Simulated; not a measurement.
# One crystal, many levels of theory: ZnSb (Pbca), part 2 of 2

Aim: the gap of ZnSb (Pbca) at several levels of theory on one structure, with the time that each takes.

Density functionals, hybrids and G0W0, plane waves, PAW. Known limits of the many-body steps: finite bands, screening cutoff and k mesh; no spin-orbit coupling in G0W0; d shells not analysed; large ε∞ on the G0W0 mesh; screening cutoff under 40 eV in some runs.

So far. Step 5 (HSE06 on the 2×2×2 mesh): Over mesh and listed points the gap is 0.674 eV, from k = (0.450, 0.000, 0.000) to k = (0.000, 0.000, 0.350). The least direct gap found is 1.090 eV, at k = (0.450, 0.000, 0.000). On the 2×2×2 mesh alone the same run gives 0.906 eV, so that mesh misses an edge of HSE06: 0.906 − 0.674 = +0.232 eV. HSE06 against r2SCAN: 0.674 − 0.398 = +0.276 eV.

In doubt: masses and optical values from hybrid runs of this build are listed as unsure (step 8), which bears on the screening that GW takes from such a start; the program warns that the response may not be converged on this k-mesh (in some of the runs), which bears on dielectric and field responses.

### Step 7. G0W0@r2SCAN, 2×2×2 mesh, 886 empty bands, screening to 100 eV

G0W0 replaces the xc potential by a self-energy built once from the orbitals of the start. Levels are corrected in the window of bands that the input names, at points of the mesh.

This step: G0W0 on r2SCAN, plane waves, PAW.

File input.yaml:

```yaml
crystal:
  lattice:
    - [6.218, 0.0, 0.0]
    - [0.0, 7.741, 0.0]
    - [0.0, 0.0, 8.115]
  atoms:
    - { symbol: Zn, position: [0.4539, 0.1115, 0.8673] }
    - { symbol: Zn, position: [0.0461, 0.8885, 0.3673] }
    - { symbol: Zn, position: [0.9539, 0.3885, 0.1327] }
    - { symbol: Zn, position: [0.5461, 0.6115, 0.6327] }
    - { symbol: Zn, position: [0.5461, 0.8885, 0.1327] }
    - { symbol: Zn, position: [0.9539, 0.1115, 0.6327] }
    - { symbol: Zn, position: [0.0461, 0.6115, 0.8673] }
    - { symbol: Zn, position: [0.4539, 0.3885, 0.3673] }
    - { symbol: Sb, position: [0.142, 0.0841, 0.1083] }
    - { symbol: Sb, position: [0.358, 0.9159, 0.6083] }
    - { symbol: Sb, position: [0.642, 0.4159, 0.8917] }
    - { symbol: Sb, position: [0.858, 0.5841, 0.3917] }
    - { symbol: Sb, position: [0.858, 0.9159, 0.8917] }
    - { symbol: Sb, position: [0.642, 0.0841, 0.3917] }
    - { symbol: Sb, position: [0.358, 0.5841, 0.1083] }
    - { symbol: Sb, position: [0.142, 0.4159, 0.6083] }
kpoints:
  mp_grid: { grid: [2, 2, 2] }
hamiltonian:
  xc: r2scan
scf:
  occupations: { method: fixed }
gw:
  n_empty_bands: 886
  ecut_chi: 100.0
  qp_bands: [v4, c4]
  qp_kpoints: band_edges
  screening: { model: contour_deformation }
```

Launch:

```sh
$ dft run input.yaml --threads 24 --pin off --max-ram 82944MiB --backend cuda --events-out ev --progress --plain --runs-dir out --devices 1 --max-vram 78GiB
```

Numbers of over 12 decimals in the logs are rounded to 6 here.

The program printed:

```text
GPUs: using 1 of 1 available (devices: 1).
[...]
Crystal: 16 atoms, lattice volume = 390.604 Å³
Basis set: ecut = 500 eV, 9939 PW (Γ), exchange–correlation on 192×240×240 points (64 copies of the dense FFT grid, shifted against one another)
Bands: 130, of which v1, the nominal top of the filled ones, is band 108 counted from 1 (107 counted from 0)
Symmetry: 8 space group operations
[...]
k-points: 8
[...]
7   107      7.9630   -15.4752     1.2683   -13.9955  0.7588     7.7505     7.7516  root *
     7   108      7.9630   -15.4752     1.2683   -13.9955  0.7588     7.7505     7.7516  root *
     7   109      9.9277    -9.2051    -3.5179   -12.7112  0.7713     9.9158     9.9158  root *
     7   110      9.9277    -9.2051    -3.5179   -12.7112  0.7713     9.9158     9.9158  root *
     7   111      9.9277    -9.2051    -3.5179   -12.7112  0.7713     9.9158     9.9158  root *
     7   112      9.9277    -9.2051    -3.5179   -12.7112  0.7713     9.9158     9.9158  root *
[key lines of the parts left out:]
SCF converged after 8 iterations
```

Wall time 18 s (1 × NVIDIA GB200 (shared by 2 runs) with 24 threads of Arm Neoverse V2, shared host); peak memory 5.3 GiB; 60 s of CPU time.

Numbers from this step:

| Item | Value |
| --- | --- |
| bands summed | 994 |
| RPA ε∞ on this mesh (eigenvalues) | 30.96, 33.65, 45.69 |
| plane waves in the screening matrix | 883 |
| G0W0 gap over the corrected points | 0.7622 eV |
| k of the valence top | -0.5, 0, 0 |
| k of the conduction bottom | 0, 0, -0.5 |
| starting gap on the mesh | 0.6316 eV |
| Z at the valence top | 0.7682 |
| Z at the conduction bottom | 0.7765 |
| least direct G0W0 gap over the corrected points | 1.038 eV |

Over all 8 irreducible mesh points the G0W0 gap is 0.762 eV, from k = (-0.500, 0.000, 0.000) to k = (0.000, 0.000, -0.500). The r2SCAN gap of this run on the mesh is 0.632 eV. Other states bound it: the two that bound the G0W0 gap lie 0.726 eV apart in r2SCAN, so state for state the correction is 0.762 − 0.726 = +0.036 eV, while gap against gap it is 0.762 − 0.632 = +0.130 eV. The program's warnings for this run: eigensolver not converged.

### Step 8. G0W0@HSE06, 2×2×2 mesh, 412 empty bands, screening to 60 eV

This step: G0W0 on HSE06, plane waves, PAW.

Changes to input.yaml since step 7:

```diff
@@ -25,3 +25,3 @@
 hamiltonian:
-  xc: r2scan
+  xc: hse06
 scf:
@@ -29,4 +29,4 @@
 gw:
-  n_empty_bands: 886
-  ecut_chi: 100.0
+  n_empty_bands: 412
+  ecut_chi: 60
   qp_bands: [v4, c4]
```

The program printed:

```text
GPUs: using 1 of 1 available (devices: 1).
[...]
Crystal: 16 atoms, lattice volume = 390.604 Å³
Basis set: ecut = 420 eV, 7639 PW (Γ)
Bands: 130, of which v1, the nominal top of the filled ones, is band 108 counted from 1 (107 counted from 0)
Symmetry: 8 space group operations
[...]
k-points: 8
[...]
1   109      9.7864    -7.4133    -3.2239   -10.5985  0.7901     9.7477     9.7477  root
     1   110      9.7864    -7.4133    -3.2239   -10.5985  0.7901     9.7477     9.7477  root
     1   111      9.9276    -9.8383    -3.2436   -13.2692  0.7893    10.1153    10.1149  root
[...]
7   109     10.0831    -8.8250    -3.3167   -12.2392  0.7856    10.1807    10.1805  root
     7   110     10.0831    -8.8250    -3.3167   -12.2392  0.7856    10.1807    10.1805  root
     7   111     10.0831    -8.8250    -3.3167   -12.2392  0.7856    10.1807    10.1805  root
     7   112     10.0831    -8.8250    -3.3167   -12.2392  0.7856    10.1807    10.1805  root
```

Run time: 35 s. Hardware: 1 × NVIDIA GB200 (shared by 2 runs) with 24 threads; peak memory 3.3 GiB; 2.4 min of CPU time.

Numbers from this step:

```
bands summed                                    : 520
RPA ε∞ on this mesh (eigenvalues)               : 22.86, 26.60, 28.45
plane waves in the screening matrix             : 413
G0W0 gap over the corrected points              : 0.7313 eV
k of the valence top                            : -0.5, 0, 0
k of the conduction bottom                      : 0, 0, -0.5
starting gap on the mesh                        : 0.9055 eV
Z at the valence top                            : 0.7839
Z at the conduction bottom                      : 0.7901
least direct G0W0 gap over the corrected points : 1.180 eV
```

Over all 8 irreducible mesh points the G0W0 gap is 0.731 eV, from k = (-0.500, 0.000, 0.000) to k = (0.000, 0.000, -0.500). The HSE06 gap of this run on the mesh is 0.906 eV. Other states bound it: the two that bound the G0W0 gap lie 0.919 eV apart in HSE06, so state for state the correction is 0.731 − 0.919 = −0.188 eV, while gap against gap it is 0.731 − 0.906 = −0.175 eV. G0W0@HSE06 against G0W0@r2SCAN with 520 bands (a further run, in the table below): 0.731 − 0.687 = +0.044 eV. The runs also differ in plane-wave cutoff (500 eV and 420 eV), so how much of this comes from the start alone is not known.

### Step 9. Gap and time by level

Each gap is the least one over the points named; times are wall times on shared hosts, not benchmarks. A G0W0 time includes the run's own self-consistent start. Runs with listed points see these and the mesh alone, so an edge that moves elsewhere is missed. Rows marked * are further runs, not shown as steps, whose inputs differ from the G0W0 step on the same start in the columns given; solver thresholds can differ too.

| level | mesh | files, cutoff | bands summed, screening | points | gap (eV) | valence top | conduction bottom | least direct gap (eV) | time |
| --- | --- | --- | --- | --- | --- | --- | --- | --- | --- |
| LDA | 4×4×4 | soft_2 PAW, 420 eV | - | mesh and listed points | none | - | - | 0.374 | 2 s |
| r2SCAN | 4×4×4 | soft_2 PAW, 500 eV | - | mesh and path | 0.398 | (0.400, 0.000, 0.000) | (0.000, 0.000, 0.350) | 0.783 | 5.1 s |
| r2SCAN+SOC | 4×4×4 | soft_2 PAW, 500 eV | - | mesh and listed points | 0.387 | (0.400, 0.000, 0.000) | (0.000, 0.000, 0.350) | 0.767 | 8.1 s |
| HSE06 | 2×2×2 | soft_2 PAW, 420 eV | - | mesh and listed points | 0.674 | (0.450, 0.000, 0.000) | (0.000, 0.000, 0.350) | 1.090 | 16 s |
| PBE0 | 2×2×2 | soft_2 PAW, 420 eV | - | mesh and listed points | 1.206 | (0.400, 0.000, 0.000) | (0.000, 0.000, 0.350) | 1.695 | 17 s |
| G0W0@r2SCAN* | 2×2×2 | soft_2 PAW, 500 eV | 253, 30 eV | all 8 irreducible mesh points | 0.575 | (-0.500, 0.000, 0.000) | (0.000, 0.000, -0.500) | 1.091 | 7.6 s |
| G0W0@r2SCAN* | 2×2×2 | soft_2 PAW, 500 eV | 520, 60 eV | all 8 irreducible mesh points | 0.687 | (-0.500, 0.000, 0.000) | (0.000, 0.000, -0.500) | 1.068 | 9.8 s |
| G0W0@r2SCAN | 2×2×2 | soft_2 PAW, 500 eV | 994, 100 eV | all 8 irreducible mesh points | 0.762 | (-0.500, 0.000, 0.000) | (0.000, 0.000, -0.500) | 1.038 | 18 s |
| G0W0@HSE06 | 2×2×2 | soft_2 PAW, 420 eV | 520, 60 eV | all 8 irreducible mesh points | 0.731 | (-0.500, 0.000, 0.000) | (0.000, 0.000, -0.500) | 1.180 | 35 s |

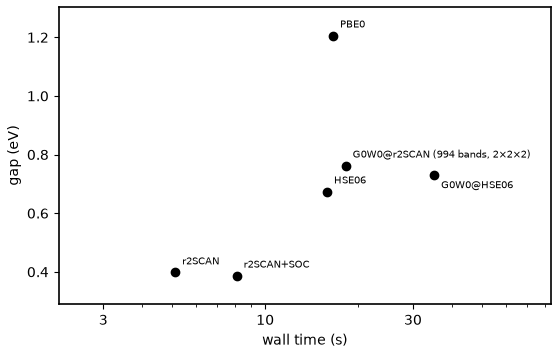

Gap against wall time for the runs shown as steps.

### Step 10. Results

```json
{
  "LDA, over mesh and listed points": "none",
  "r2SCAN, over mesh and path": "0.398 eV",
  "r2SCAN+SOC, over mesh and listed points": "0.387 eV",
  "HSE06, over mesh and listed points": "0.674 eV",
  "PBE0, over mesh and listed points": "1.206 eV",
  "G0W0@r2SCAN (994 bands, 2×2×2), over all 8 irreducible mesh points": "0.762 eV",
  "G0W0@HSE06, over all 8 irreducible mesh points": "0.731 eV",
  "known limits": "finite bands, screening cutoff and k mesh; no spin-orbit coupling in G0W0; d shells not analysed; large ε∞ on the G0W0 mesh; screening cutoff under 40 eV in some runs"
}
```

The rows run from 0.387 eV (r2SCAN+SOC) to 1.206 eV (PBE0). They differ in mesh, plane-wave cutoff, bands and screening cutoff of G0W0 and the points over which the gap was sought as well as in level, so only pairs that share these are like for like. r2SCAN+SOC against r2SCAN: 0.387 − 0.398 = −0.011 eV, with the same mesh, set of files (read in its fully relativistic form for the spin-orbit run) and cutoff, and both edges at the same k points. The spin-orbit run sees mesh and listed points alone, so its gap is an upper bound: the coupling can move an edge off these points, and the change over the zone, its sign included where it is small, is not known. G0W0@r2SCAN (994 bands, 2×2×2) moves the gap of its own start on the mesh by 0.762 − 0.632 = +0.130 eV, with other states at the edges (they lie 0.726 eV apart at the start). Over mesh and path, r2SCAN puts the valence top at k = (0.400, 0.000, 0.000) and conduction bottom at k = (0.000, 0.000, 0.350), where no G0W0 correction was computed. The G0W0 gap over the whole zone is therefore not known from this run; at its settings it can only be equal to or under the 0.762 eV found, and no correction is carried over from another point. For the start itself the gap is 0.398 eV over mesh and path and 0.632 eV on the mesh of the G0W0 run, in runs that differ in mesh (4×4×4 and 2×2×2). G0W0@HSE06 moves the gap of its own start on the mesh by 0.731 − 0.906 = −0.175 eV, with other states at the edges (they lie 0.919 eV apart at the start). Over mesh and listed points, HSE06 puts the valence top at k = (0.450, 0.000, 0.000) and conduction bottom at k = (0.000, 0.000, 0.350), where no G0W0 correction was computed. The G0W0 gap over the whole zone is therefore not known from this run; at its settings it can only be equal to or under the 0.731 eV found, and no correction is carried over from another point. For the start itself the gap is 0.674 eV over mesh and listed points and 0.906 eV on the mesh of the G0W0 run. What spin-orbit coupling does to the G0W0 levels was not computed, so no sum with the G0W0 gap is formed. For G0W0@r2SCAN: from 253 bands and 30 eV to 994 bands and 100 eV the gap moves by 0.762 − 0.575 = +0.187 eV (rung by rung 0.575, 0.687, 0.762 eV); bands and screening cutoff rise together, so their parts are not told apart. A line in one over the bands through the two highest rungs gives 0.762 + (0.762 − 0.687) × 520 / (994 − 520) = 0.844 eV, and through the pair below 0.687 + (0.687 − 0.575) × 253 / (520 − 253) = 0.793 eV. Carried level by level, other states would bound the gap (0.802 eV), so the limit is not known. The other G0W0 rows are shown at one basis each (520 bands), so their distance from the limit is not known here. For G0W0@r2SCAN (994 bands, 2×2×2): the program's warnings for this run: eigensolver not converged. The G0W0 runs are scalar-relativistic. One-shot GW is known to converge slowly in bands for compounds with shallow d shells. The cell holds Zn; the filling of the d shell and its place against the gap were not analysed here. The largest eigenvalue of the RPA ε∞ is large: 46 in G0W0@r2SCAN (2×2×2, 994 bands), 28 in G0W0@HSE06 (2×2×2, 520 bands), 47 in G0W0@r2SCAN (2×2×2, 253 bands) and 46 in G0W0@r2SCAN (2×2×2, 520 bands). A perturbation-theory run of this series on r2SCAN, not shown as a step (4×4×4 (response on 640 points) mesh, soft_2 PAW), gives 20.0, 20.9 and 24.4 (stated error 1.2), so a mesh with so large a value overstates the long-range screening, which bears on the G0W0 gap by an amount not known here. No pair of G0W0 runs that differ in the mesh alone is shown (2×2×2 is a supercell whose nearest images lie 12 Å apart), so the error from the mesh is not known here. G0W0@r2SCAN runs of this series with other atomic data on the same mesh, not shown as steps, give 0.681 eV (hard PAW, 660 eV, 576 bands, screening to 60 eV; the table's row with the same empty bands and screening cutoff has 0.687 eV); where bands and cutoffs differ too, the part of the files is not isolated. A screening cutoff under 40 eV is crude: G0W0@r2SCAN with 253 bands at 30 eV. Failed or unusable runs of this series, left out of the table: G0W0@LDA (2×2×2 mesh, soft_2 PAW files, 420 eV, 412 empty bands) ended, but its record marks the result as not to be used.

[Paths, hosts, dates, memory and timing lines, banners, echoed tables and standing remarks are left out of the program output.]

[Logs are printed without paths, hosts, clocks, repeated set-up lines and the standing remarks that a program may print on its own settings, such as how far it seeks lower states.]

[Runs of the session that timed out or met a known fault of the program may be left out.]

[Cells called generated may have been cut or substituted from an entry of the Crystallography Open Database or the Materials Project.]

[Hosts, paths, dates, database ids (printed as entryN), source tags and the programs' standing remarks are cut or masked in the printed files.]

[Where an RPA ε∞ is given, it is that of the G0W0 mesh and is not shown converged in it. Names of k-points follow the symmetry that the program found, which can be lower than the space group named. Band edges on a path are those of the sampled points; other points can move an edge, and change direct to indirect where valleys lie close.]

[Hybrid gaps are those of their k-mesh and are not shown converged in it.]
